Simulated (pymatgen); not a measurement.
# CdHg₂ in two crystal structures

CdHg₂ is shown here in two structures: tetragonal I4/mmm with a = 4.106 Å and c = 8.984 Å, and orthorhombic Fmmm with a = 3.389 Å, b = 5.647 Å and c = 17.199 Å; both cells were computed by DFT. Both X-ray powder patterns were calculated from the crystal structure from 5° to 80° for Cu Kα₁ radiation (1.5406 Å) (kinematic theory, neutral, spherical atoms, the atoms at rest). Lines under 1 % of the strongest are left out.

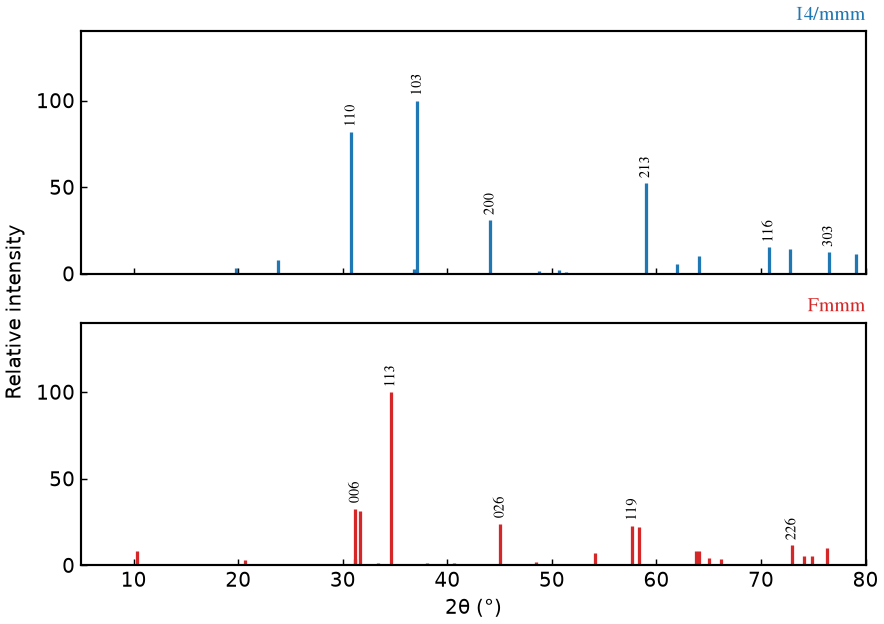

A line at 37.13° (100 %) points to I4/mmm: Fmmm has none within 0.6° of it. A line at 34.58° (100 %) points to Fmmm: I4/mmm has none within 0.6° of it. The I4/mmm form takes 25.2 Å³ an atom, the Fmmm form 27.4 Å³. The simulation doesn't tell which of the two is stable.

Wall times of the underlying runs (pymatgen, X-ray powder pattern, CdHg2): 2 runs, 1.2 s each, on 1 thread of Arm Neoverse V2, shared host.
